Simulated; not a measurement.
# Sn: biaxial against axial strain

Aim: for Sn, strain the cell in the xy plane and along z independently.

Method: DFT PBE, scalar-relativistic, plane waves, PAW.

## Step 1: The structure to begin with

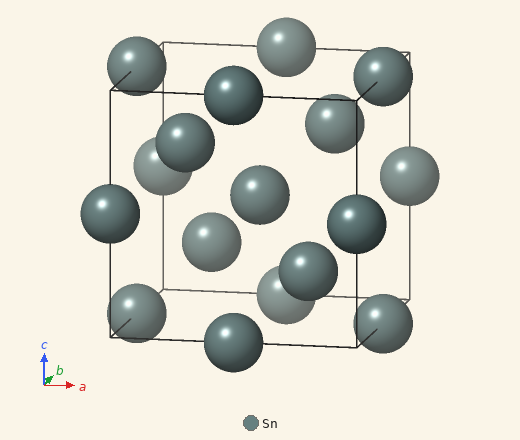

Start, viewed slightly off an axis; tin teal. The cell drawn here is the conventional one.

Structure file:

```cif
data_structure
_symmetry_space_group_name_H-M 'P 1'
_symmetry_Int_Tables_number 1
_cell_length_a 4.5900
_cell_length_b 4.5900
_cell_length_c 4.5900
_cell_angle_alpha 60.000
_cell_angle_beta 60.000
_cell_angle_gamma 60.000
_cell_volume 68.38
loop_
_atom_site_label
_atom_site_type_symbol
_atom_site_fract_x
_atom_site_fract_y
_atom_site_fract_z
_atom_site_occupancy
Sn1 Sn 0.50000 0.50000 0.50000 1
Sn2 Sn 0.75000 0.75000 0.75000 1
```

No relaxation comes first: the listed cell is the starting point.

## Step 2: The undisturbed cell

The input, input.yaml:

```yaml
crystal:
  lattice:
    - [0.0, 3.2456, 3.2456]
    - [3.2456, 0.0, 3.2456]
    - [3.2456, 3.2456, 0.0]
  atoms:
    - { symbol: Sn, position: [0.5, 0.5, 0.5] }
    - { symbol: Sn, position: [0.75, 0.75, 0.75] }
basis:
  ecutwfc: 420
kpoints:
  mp_grid: { grid: [12, 12, 12] }
hamiltonian:
  xc: pbe
scf:
  occupations: { method: gaussian, width: 0.15 }
output:
  forces: true
  stress: true
  eigenvalues: true
```

Log, shortened:

```text
Warning: RAYON_NUM_THREADS=1 ignored (pool sized by the plan → 1); use --threads N
[...]
Pseudopotentials: kind: paw
Pseudopotential: Sn, paw, valence charge 14, recommended cutoff 420 eV (normal), Sn.paw
Functional definition: PBE
[...]
Crystal: 2 atoms, lattice volume = 68.378 Å³
Basis set: ecut = 420 eV, 1363 PW (Γ), exchange–correlation on 64×64×64 points (8 copies of the dense FFT grid, shifted against one another)
Bands: 18, of which v1, the nominal top of the filled ones, is band 14 counted from 1 (13 counted from 0)
Symmetry: 48 space group operations
Space group: Fd-3m (ITA 227), of the structure as read, at distance tolerance 4.1e-5 Å
k-points: 72 of 1728
[...]
SCF iter   1: F=—  HF=-12048.377200 eV  |F-HF|=—  |Δ(HF+E_count)|=         —  Δρ=7.08e-4  dr2=4.81e-4  ethr=1.77e-3  ⟨swp⟩=5.4  Hψ=6522  notcnv=0
[...]
SCF iter   7: F=-12048.376399 eV  HF=-12048.376399 eV  |F-HF|=1.17e-9  |Δ(HF+E_count)|=   1.94e-7  Δρ=3.91e-6  dr2=9.64e-9  ethr=3.57e-10  ⟨swp⟩=4.1  Hψ=5734  notcnv=0
[...]
SCF converged after 7 iterations
Free energy (F): -12048.376399 eV
[...]
E sigma→0 (E₀):  -12048.375461 eV
Entropy (-TS):   -0.001875 eV (-0.938 meV/atom)
Fermi energy:    7.847114 eV
[...]
--- Forces (eV/Å), atoms counted from 1 ---
  atom   1  Sn     0.00000000    -0.00000000    -0.00000000
  atom   2  Sn     0.00000000    -0.00000000     0.00000000
[...]
--- Stress (GPa, compression-positive) ---
        3.213752       0.000000       0.000000
       -0.000000       3.213752      -0.000000
       -0.000000       0.000000       3.213752
  P = ⅓ Tr σ = 3.2138 GPa (32.138 kbar)
--- Band table (eV; the first three rows and the last of 72) ---
  k-point 0: bands = ["-13.8652", "-13.8652", "-13.8652", "-13.8057", "-13.8057", "-13.4966", "-13.4966", "-13.4966", "-13.4880", "-13.4880", "-2.7799", "7.1800", "7.9053", "7.9053", "7.9053", "9.9806", "9.9806", "9.9806"]
[...]
```

Run time: 2.5 s. Hardware: 1 thread of an x86-64 CPU, shared host; peak memory 0.43 GiB.

The reference gives a free energy of -12048.3764 eV, pressure 3.21 GPa, largest force 0.000 eV/Å and gap on the mesh none (metal).

## Step 3: Next: biaxial against axial strain

The cell is strained by p along both x and y and by q along z, with fractional coordinates fixed.

## Step 4: Point p = -0.080, q = -0.080

Edit input.yaml of step 2 so:

```diff
@@ -2,5 +2,5 @@
   lattice:
-    - [0.0, 3.2456, 3.2456]
-    - [3.2456, 0.0, 3.2456]
-    - [3.2456, 3.2456, 0.0]
+    - [0.0, 2.985952, 2.985952]
+    - [2.985952, 0.0, 2.985952]
+    - [2.985952, 2.985952, 0.0]
   atoms:
```

Log, shortened:

```text
Warning: RAYON_NUM_THREADS=1 ignored (pool sized by the plan → 1); use --threads N
[...]
[... 3 set-up lines as earlier in the session ...]
[...]
Crystal: 2 atoms, lattice volume = 53.245 Å³
Basis set: ecut = 420 eV, 1037 PW (Γ), exchange–correlation on 60×60×60 points (8 copies of the dense FFT grid, shifted against one another)
Bands: 18, of which v1, the nominal top of the filled ones, is band 14 counted from 1 (13 counted from 0)
[... 1 set-up line as earlier in the session ...]
Space group: Fd-3m (ITA 227), of the structure as read, at distance tolerance 3.8e-5 Å
k-points: 72 of 1728
[...]
SCF iter   1: F=—  HF=-12047.236084 eV  |F-HF|=—  |Δ(HF+E_count)|=         —  Δρ=1.11e-3  dr2=1.25e-3  ethr=1.77e-3  ⟨swp⟩=5.3  Hψ=6661  notcnv=0
[...]
SCF iter   6: F=-12047.235259 eV  HF=-12047.235259 eV  |F-HF|=5.50e-9  |Δ(HF+E_count)|=   3.53e-8  Δρ=3.54e-6  dr2=4.74e-9  ethr=2.17e-10  ⟨swp⟩=3.1  Hψ=5061  notcnv=0
[...]
SCF converged after 6 iterations
Free energy (F): -12047.235259 eV
[...]
E sigma→0 (E₀):  -12047.235023 eV
Entropy (-TS):   -0.000472 eV (-0.236 meV/atom)
Fermi energy:    11.640627 eV
[...]
--- Forces (eV/Å), atoms counted from 1 ---
  atom   1  Sn    -0.00000000     0.00000000     0.00000000
  atom   2  Sn    -0.00000000     0.00000000     0.00000000
[...]
--- Stress (GPa, compression-positive) ---
       25.564192       0.000000      -0.000000
       -0.000000      25.564192      -0.000000
       -0.000000       0.000000      25.564192
  P = ⅓ Tr σ = 25.5642 GPa (255.642 kbar)
--- Band table (eV; the first three rows and the last of 72) ---
  k-point 0: bands = ["-10.9589", "-10.9589", "-10.9589", "-10.8572", "-10.8572", "-10.2729", "-10.2729", "-10.2729", "-10.2136", "-10.2136", "-1.0733", "11.5957", "11.5957", "11.5957", "12.7118", "13.6164", "13.6164", "13.6164"]
[...]
```

It took 1.8 s on 1 thread of an x86-64 CPU, shared host; peak memory 0.41 GiB.

## Step 5: At p = -0.080, q = 0.000

Edit input.yaml of step 4 so:

```diff
@@ -2,4 +2,4 @@
   lattice:
-    - [0.0, 2.985952, 2.985952]
-    - [2.985952, 0.0, 2.985952]
+    - [0.0, 2.985952, 3.2456]
+    - [2.985952, 0.0, 3.2456]
     - [2.985952, 2.985952, 0.0]
```

Log, shortened:

```text
[...]
SCF converged after 6 iterations
Free energy (F): -12047.794364 eV
[...]
E sigma→0 (E₀):  -12047.793566 eV
Entropy (-TS):   -0.001596 eV (-0.798 meV/atom)
Fermi energy:    10.338489 eV
[...]
--- Forces (eV/Å), atoms counted from 1 ---
  atom   1  Sn     0.00000000    -0.00000000     0.00000000
  atom   2  Sn     0.00000000    -0.00000000     0.00000000
[...]
--- Stress (GPa, compression-positive) ---
       16.219535       0.000000       0.000000
        0.000000      16.219535      -0.000000
        0.000000       0.000000      13.571273
  P = ⅓ Tr σ = 15.3368 GPa (153.368 kbar)
--- Band table (eV; the first three rows and the last of 163) ---
  k-point 0: bands = ["-11.9911", "-11.9911", "-11.9337", "-11.9041", "-11.8686", "-11.4605", "-11.4004", "-11.4004", "-11.3990", "-11.3736", "-1.6772", "9.7807", "10.4722", "10.4722", "10.6672", "12.2263", "12.2263", "12.5601"]
[...]
```

Wall time 4.1 s (1 thread of an x86-64 CPU, shared host); peak memory 0.47 GiB.

## Step 6: Point p = -0.080, q = 0.080

Edit input.yaml of step 5 so:

```diff
@@ -2,4 +2,4 @@
   lattice:
-    - [0.0, 2.985952, 3.2456]
-    - [2.985952, 0.0, 3.2456]
+    - [0.0, 2.985952, 3.505248]
+    - [2.985952, 0.0, 3.505248]
     - [2.985952, 2.985952, 0.0]
```

Log, shortened:

```text
[...]
SCF converged after 6 iterations
Free energy (F): -12048.050090 eV
[...]
E sigma→0 (E₀):  -12048.049046 eV
Entropy (-TS):   -0.002090 eV (-1.045 meV/atom)
Fermi energy:    9.183002 eV
[...]
--- Forces (eV/Å), atoms counted from 1 ---
  atom   1  Sn    -0.00000000    -0.00000000     0.00000000
  atom   2  Sn     0.00000000    -0.00000000     0.00000000
[...]
--- Stress (GPa, compression-positive) ---
       10.361391       0.000000       0.000000
        0.000000      10.361391       0.000000
        0.000000      -0.000000       4.591878
  P = ⅓ Tr σ = 8.4382 GPa (84.382 kbar)
--- Band table (eV; the first three rows and the last of 163) ---
  k-point 0: bands = ["-12.8761", "-12.8761", "-12.7993", "-12.7989", "-12.7588", "-12.4784", "-12.4207", "-12.3864", "-12.3864", "-12.3846", "-2.1669", "8.2153", "8.7769", "9.5582", "9.5582", "11.0909", "11.0909", "11.7178"]
[...]
```

Wall time 4.9 s (1 thread of an x86-64 CPU, shared host); peak memory 0.49 GiB.

## Step 7: p = 0.000, q = -0.080

Edit input.yaml of step 6 so:

```diff
@@ -2,5 +2,5 @@
   lattice:
-    - [0.0, 2.985952, 3.505248]
-    - [2.985952, 0.0, 3.505248]
-    - [2.985952, 2.985952, 0.0]
+    - [0.0, 3.2456, 2.985952]
+    - [3.2456, 0.0, 2.985952]
+    - [3.2456, 3.2456, 0.0]
   atoms:
```

Log, shortened:

```text
Warning: RAYON_NUM_THREADS=1 ignored (pool sized by the plan → 1); use --threads N
[...]
[... 3 set-up lines as earlier in the session ...]
[...]
Crystal: 2 atoms, lattice volume = 62.908 Å³
Basis set: ecut = 420 eV, 1233 PW (Γ), exchange–correlation on 60×60×64 points (8 copies of the dense FFT grid, shifted against one another)
Bands: 18, of which v1, the nominal top of the filled ones, is band 14 counted from 1 (13 counted from 0)
Symmetry: 16 space group operations
Space group: I41/amd (ITA 141), of the structure as read, at distance tolerance 4.0e-5 Å
k-points: 163 of 1728
[...]
SCF iter   1: F=—  HF=-12048.164869 eV  |F-HF|=—  |Δ(HF+E_count)|=         —  Δρ=7.28e-4  dr2=2.45e-4  ethr=1.77e-3  ⟨swp⟩=5.5  Hψ=14832  notcnv=0
[...]
SCF iter   6: F=-12048.163882 eV  HF=-12048.163882 eV  |F-HF|=4.71e-9  |Δ(HF+E_count)|=   3.70e-8  Δρ=8.46e-6  dr2=3.69e-8  ethr=3.57e-10  ⟨swp⟩=4.5  Hψ=13767  notcnv=0
[...]
SCF converged after 6 iterations
Free energy (F): -12048.163882 eV
[...]
E sigma→0 (E₀):  -12048.163022 eV
Entropy (-TS):   -0.001720 eV (-0.860 meV/atom)
Fermi energy:    9.022631 eV
[...]
--- Forces (eV/Å), atoms counted from 1 ---
  atom   1  Sn     0.00000000    -0.00000000     0.00000000
  atom   2  Sn    -0.00000000    -0.00000000     0.00000000
[...]
--- Stress (GPa, compression-positive) ---
        7.570004       0.000000       0.000000
        0.000000       7.570004       0.000000
        0.000000       0.000000       9.400560
  P = ⅓ Tr σ = 8.1802 GPa (81.802 kbar)
--- Band table (eV; the first three rows and the last of 163) ---
  k-point 0: bands = ["-12.9746", "-12.9257", "-12.9257", "-12.8839", "-12.8572", "-12.5120", "-12.5120", "-12.4918", "-12.4579", "-12.4557", "-2.2441", "8.8378", "8.8378", "8.8422", "9.3780", "10.8974", "11.2428", "11.2428"]
[...]
```

Wall time 4.6 s (1 thread of an x86-64 CPU, shared host); peak memory 0.49 GiB.

## Step 8: At p = 0.000, q = 0.080

Edit input.yaml of step 7 so:

```diff
@@ -2,4 +2,4 @@
   lattice:
-    - [0.0, 3.2456, 2.985952]
-    - [3.2456, 0.0, 2.985952]
+    - [0.0, 3.2456, 3.505248]
+    - [3.2456, 0.0, 3.505248]
     - [3.2456, 3.2456, 0.0]
```

Log, shortened:

```text
Warning: RAYON_NUM_THREADS=1 ignored (pool sized by the plan → 1); use --threads N
[...]
[... 3 set-up lines as earlier in the session ...]
[...]
Crystal: 2 atoms, lattice volume = 73.848 Å³
Basis set: ecut = 420 eV, 1419 PW (Γ), exchange–correlation on 64×64×64 points (8 copies of the dense FFT grid, shifted against one another)
Bands: 18, of which v1, the nominal top of the filled ones, is band 14 counted from 1 (13 counted from 0)
[... 1 set-up line as earlier in the session ...]
Space group: I41/amd (ITA 141), of the structure as read, at distance tolerance 4.2e-5 Å
k-points: 163 of 1728
[...]
SCF iter   1: F=—  HF=-12048.399521 eV  |F-HF|=—  |Δ(HF+E_count)|=         —  Δρ=8.20e-4  dr2=7.95e-4  ethr=1.77e-3  ⟨swp⟩=5.5  Hψ=14741  notcnv=0
[...]
SCF iter   6: F=-12048.398761 eV  HF=-12048.398761 eV  |F-HF|=3.14e-8  |Δ(HF+E_count)|=   1.83e-7  Δρ=7.33e-6  dr2=2.76e-8  ethr=3.57e-10  ⟨swp⟩=6.2  Hψ=14227  notcnv=0
[...]
SCF converged after 6 iterations
Free energy (F): -12048.398761 eV
[...]
E sigma→0 (E₀):  -12048.397849 eV
Entropy (-TS):   -0.001825 eV (-0.913 meV/atom)
Fermi energy:    6.890507 eV
[...]
--- Forces (eV/Å), atoms counted from 1 ---
  atom   1  Sn    -0.00000000    -0.00000000     0.00000000
  atom   2  Sn     0.00000000     0.00000000    -0.00000000
[...]
--- Stress (GPa, compression-positive) ---
        0.714557       0.000000       0.000000
        0.000000       0.714557      -0.000000
        0.000000      -0.000000      -1.674474
  P = ⅓ Tr σ = -0.0818 GPa (-0.818 kbar)
--- Band table (eV; the first three rows and the last of 163) ---
  k-point 0: bands = ["-14.6723", "-14.6723", "-14.6508", "-14.6185", "-14.6134", "-14.3933", "-14.3795", "-14.3573", "-14.3567", "-14.3567", "-3.2162", "5.6772", "6.6230", "7.1420", "7.1420", "8.9483", "8.9483", "9.2549"]
[...]
```

Wall time 5.4 s (1 thread of an x86-64 CPU, shared host); peak memory 0.51 GiB.

## Step 9: Point p = 0.080, q = -0.080

Edit input.yaml of step 8 so:

```diff
@@ -2,5 +2,5 @@
   lattice:
-    - [0.0, 3.2456, 3.505248]
-    - [3.2456, 0.0, 3.505248]
-    - [3.2456, 3.2456, 0.0]
+    - [0.0, 3.505248, 2.985952]
+    - [3.505248, 0.0, 2.985952]
+    - [3.505248, 3.505248, 0.0]
   atoms:
```

Log, shortened:

```text
[...]
SCF converged after 7 iterations
Free energy (F): -12048.335046 eV
[...]
E sigma→0 (E₀):  -12048.333590 eV
Entropy (-TS):   -0.002912 eV (-1.456 meV/atom)
Fermi energy:    6.959550 eV
[...]
--- Forces (eV/Å), atoms counted from 1 ---
  atom   1  Sn    -0.00000000    -0.00000000     0.00000000
  atom   2  Sn     0.00000000     0.00000000    -0.00000000
[...]
--- Stress (GPa, compression-positive) ---
       -1.133304       0.000000      -0.000000
        0.000000      -1.133304      -0.000000
        0.000000      -0.000000       2.132394
  P = ⅓ Tr σ = -0.0447 GPa (-0.447 kbar)
--- Band table (eV; the first three rows and the last of 163) ---
  k-point 0: bands = ["-14.6270", "-14.5745", "-14.5745", "-14.5521", "-14.5341", "-14.3351", "-14.3314", "-14.3314", "-14.2768", "-14.2500", "-3.1442", "5.6988", "6.7620", "6.7620", "7.6190", "8.7726", "9.4272", "9.4272"]
[...]
```

Run time: 5.8 s. Hardware: 1 thread of an x86-64 CPU, shared host; peak memory 0.5 GiB.

## Step 10: p = 0.080, q = 0.000

Edit input.yaml of step 9 so:

```diff
@@ -2,4 +2,4 @@
   lattice:
-    - [0.0, 3.505248, 2.985952]
-    - [3.505248, 0.0, 2.985952]
+    - [0.0, 3.505248, 3.2456]
+    - [3.505248, 0.0, 3.2456]
     - [3.505248, 3.505248, 0.0]
```

Log, shortened:

```text
[...]
SCF converged after 6 iterations
Free energy (F): -12048.354204 eV
[...]
E sigma→0 (E₀):  -12048.352894 eV
Entropy (-TS):   -0.002621 eV (-1.310 meV/atom)
Fermi energy:    5.983938 eV
[...]
--- Forces (eV/Å), atoms counted from 1 ---
  atom   1  Sn    -0.00000000     0.00000000     0.00000000
  atom   2  Sn    -0.00000000     0.00000000     0.00000000
[...]
--- Stress (GPa, compression-positive) ---
       -2.959054       0.000000       0.000000
        0.000000      -2.959054       0.000000
        0.000000       0.000000      -1.115024
  P = ⅓ Tr σ = -2.3444 GPa (-23.444 kbar)
--- Band table (eV; the first three rows and the last of 163) ---
  k-point 0: bands = ["-15.4397", "-15.4229", "-15.4229", "-15.3889", "-15.3873", "-15.2049", "-15.1994", "-15.1994", "-15.1794", "-15.1649", "-3.6329", "4.3326", "5.9693", "5.9693", "6.3883", "7.9570", "8.2663", "8.2663"]
[...]
```

Wall time 6.1 s (1 thread of an x86-64 CPU, shared host); peak memory 0.53 GiB.

## Step 11: Point p = 0.080, q = 0.080

Edit input.yaml of step 10 so:

```diff
@@ -2,4 +2,4 @@
   lattice:
-    - [0.0, 3.505248, 3.2456]
-    - [3.505248, 0.0, 3.2456]
+    - [0.0, 3.505248, 3.505248]
+    - [3.505248, 0.0, 3.505248]
     - [3.505248, 3.505248, 0.0]
```

Log, shortened:

```text
[...]
SCF converged after 6 iterations
Free energy (F): -12048.253722 eV
[...]
E sigma→0 (E₀):  -12048.252211 eV
Entropy (-TS):   -0.003024 eV (-1.512 meV/atom)
Fermi energy:    5.177596 eV
[...]
--- Forces (eV/Å), atoms counted from 1 ---
  atom   1  Sn     0.00000000    -0.00000000    -0.00000000
  atom   2  Sn     0.00000000     0.00000000     0.00000000
[...]
--- Stress (GPa, compression-positive) ---
       -3.820519       0.000000       0.000000
        0.000000      -3.820519       0.000000
       -0.000000       0.000000      -3.820519
  P = ⅓ Tr σ = -3.8205 GPa (-38.205 kbar)
--- Band table (eV; the first three rows and the last of 72) ---
  k-point 0: bands = ["-16.1536", "-16.1536", "-16.1536", "-16.1205", "-16.1205", "-15.9632", "-15.9632", "-15.9564", "-15.9564", "-15.9564", "-4.0331", "3.1105", "5.3173", "5.3173", "5.3173", "7.3166", "7.3166", "7.3166"]
[...]
```

Wall time 2.9 s (1 thread of an x86-64 CPU, shared host); peak memory 0.45 GiB.

## Step 12: Point p = -0.080, q = -0.040

Edit input.yaml of step 11 so:

```diff
@@ -2,5 +2,5 @@
   lattice:
-    - [0.0, 3.505248, 3.505248]
-    - [3.505248, 0.0, 3.505248]
-    - [3.505248, 3.505248, 0.0]
+    - [0.0, 2.985952, 3.115776]
+    - [2.985952, 0.0, 3.115776]
+    - [2.985952, 2.985952, 0.0]
   atoms:
```

Log, shortened:

```text
[...]
SCF converged after 6 iterations
Free energy (F): -12047.558318 eV
[...]
E sigma→0 (E₀):  -12047.557974 eV
Entropy (-TS):   -0.000688 eV (-0.344 meV/atom)
Fermi energy:    10.969400 eV
[...]
--- Forces (eV/Å), atoms counted from 1 ---
  atom   1  Sn     0.00000000    -0.00000000     0.00000000
  atom   2  Sn    -0.00000000     0.00000000     0.00000000
[...]
--- Stress (GPa, compression-positive) ---
       20.343602       0.000000       0.000000
        0.000000      20.343602       0.000000
        0.000000       0.000000      19.237301
  P = ⅓ Tr σ = 19.9748 GPa (199.748 kbar)
--- Band table (eV; the first three rows and the last of 163) ---
  k-point 0: bands = ["-11.4956", "-11.4956", "-11.4611", "-11.4020", "-11.3794", "-10.8900", "-10.8556", "-10.8556", "-10.8286", "-10.8134", "-1.3914", "10.6570", "11.0048", "11.0048", "11.6682", "12.8849", "12.8849", "13.0568"]
[...]
```

Wall time 3.9 s (1 thread of an x86-64 CPU, shared host); peak memory 0.48 GiB.

## Step 13: Point p = -0.080, q = 0.040

Edit input.yaml of step 12 so:

```diff
@@ -2,4 +2,4 @@
   lattice:
-    - [0.0, 2.985952, 3.115776]
-    - [2.985952, 0.0, 3.115776]
+    - [0.0, 2.985952, 3.375424]
+    - [2.985952, 0.0, 3.375424]
     - [2.985952, 2.985952, 0.0]
```

Log, shortened:

```text
Warning: RAYON_NUM_THREADS=1 ignored (pool sized by the plan → 1); use --threads N
[...]
[... 3 set-up lines as earlier in the session ...]
[...]
Crystal: 2 atoms, lattice volume = 60.190 Å³
Basis set: ecut = 420 eV, 1183 PW (Γ), exchange–correlation on 64×64×60 points (8 copies of the dense FFT grid, shifted against one another)
Bands: 18, of which v1, the nominal top of the filled ones, is band 14 counted from 1 (13 counted from 0)
[... 1 set-up line as earlier in the session ...]
Space group: I41/amd (ITA 141), of the structure as read, at distance tolerance 3.9e-5 Å
k-points: 163 of 1728
[...]
SCF iter   1: F=—  HF=-12047.955643 eV  |F-HF|=—  |Δ(HF+E_count)|=         —  Δρ=8.39e-4  dr2=5.30e-4  ethr=1.77e-3  ⟨swp⟩=5.4  Hψ=14939  notcnv=0
[...]
SCF iter   6: F=-12047.954553 eV  HF=-12047.954553 eV  |F-HF|=9.81e-8  |Δ(HF+E_count)|=   3.85e-7  Δρ=7.23e-6  dr2=3.92e-8  ethr=3.57e-10  ⟨swp⟩=4.2  Hψ=13412  notcnv=0
[...]
SCF converged after 6 iterations
Free energy (F): -12047.954553 eV
[...]
E sigma→0 (E₀):  -12047.953625 eV
Entropy (-TS):   -0.001855 eV (-0.928 meV/atom)
Fermi energy:    9.714492 eV
[...]
--- Forces (eV/Å), atoms counted from 1 ---
  atom   1  Sn    -0.00000000     0.00000000     0.00000000
  atom   2  Sn     0.00000000     0.00000000    -0.00000000
[...]
--- Stress (GPa, compression-positive) ---
       12.964205       0.000000      -0.000000
        0.000000      12.964205      -0.000000
       -0.000000      -0.000000       8.734697
  P = ⅓ Tr σ = 11.5544 GPa (115.544 kbar)
--- Band table (eV; the first three rows and the last of 163) ---
  k-point 0: bands = ["-12.4492", "-12.4492", "-12.3784", "-12.3675", "-12.3269", "-11.9879", "-11.9278", "-11.9090", "-11.9090", "-11.8958", "-1.9343", "8.9673", "9.7041", "9.9922", "9.9922", "11.6312", "11.6312", "12.1164"]
[...]
```

It took 4.4 s on 1 thread of an x86-64 CPU, shared host; peak memory 0.48 GiB.

## Step 14: p = -0.040, q = -0.080

Edit input.yaml of step 13 so:

```diff
@@ -2,5 +2,5 @@
   lattice:
-    - [0.0, 2.985952, 3.375424]
-    - [2.985952, 0.0, 3.375424]
-    - [2.985952, 2.985952, 0.0]
+    - [0.0, 3.115776, 2.985952]
+    - [3.115776, 0.0, 2.985952]
+    - [3.115776, 3.115776, 0.0]
   atoms:
```

Log, shortened:

```text
[...]
SCF converged after 6 iterations
Free energy (F): -12047.824306 eV
[...]
E sigma→0 (E₀):  -12047.823995 eV
Entropy (-TS):   -0.000622 eV (-0.311 meV/atom)
Fermi energy:    10.289672 eV
[...]
--- Forces (eV/Å), atoms counted from 1 ---
  atom   1  Sn    -0.00000000    -0.00000000     0.00000000
  atom   2  Sn    -0.00000000    -0.00000000     0.00000000
[...]
--- Stress (GPa, compression-positive) ---
       14.997865       0.000000       0.000000
        0.000000      14.997865       0.000000
        0.000000      -0.000000      15.885917
  P = ⅓ Tr σ = 15.2939 GPa (152.939 kbar)
--- Band table (eV; the first three rows and the last of 163) ---
  k-point 0: bands = ["-12.0194", "-11.9873", "-11.9873", "-11.9224", "-11.9024", "-11.4526", "-11.4526", "-11.4194", "-11.4149", "-11.3971", "-1.6991", "10.1160", "10.1160", "10.4216", "10.6785", "12.1700", "12.3455", "12.3455"]
[...]
```

It took 4 s on 1 thread of an x86-64 CPU, shared host; peak memory 0.47 GiB.

## Step 15: p = -0.040, q = 0.000

Edit input.yaml of step 14 so:

```diff
@@ -2,4 +2,4 @@
   lattice:
-    - [0.0, 3.115776, 2.985952]
-    - [3.115776, 0.0, 2.985952]
+    - [0.0, 3.115776, 3.2456]
+    - [3.115776, 0.0, 3.2456]
     - [3.115776, 3.115776, 0.0]
```

Log, shortened:

```text
[...]
SCF converged after 6 iterations
Free energy (F): -12048.185015 eV
[...]
E sigma→0 (E₀):  -12048.184444 eV
Entropy (-TS):   -0.001141 eV (-0.570 meV/atom)
Fermi energy:    9.016869 eV
[...]
--- Forces (eV/Å), atoms counted from 1 ---
  atom   1  Sn     0.00000000     0.00000000     0.00000000
  atom   2  Sn     0.00000000     0.00000000     0.00000000
[...]
--- Stress (GPa, compression-positive) ---
        8.594835       0.000000       0.000000
        0.000000       8.594835      -0.000000
        0.000000      -0.000000       7.312231
  P = ⅓ Tr σ = 8.1673 GPa (81.673 kbar)
--- Band table (eV; the first three rows and the last of 163) ---
  k-point 0: bands = ["-12.9716", "-12.9716", "-12.9494", "-12.8985", "-12.8868", "-12.5291", "-12.5030", "-12.5030", "-12.4990", "-12.4855", "-2.2649", "8.7938", "8.8387", "9.0965", "9.0965", "11.0240", "11.0240", "11.1897"]
[...]
```

Run time: 5.1 s. Hardware: 1 thread of an x86-64 CPU, shared host; peak memory 0.49 GiB.

[end of part 1 of 2]
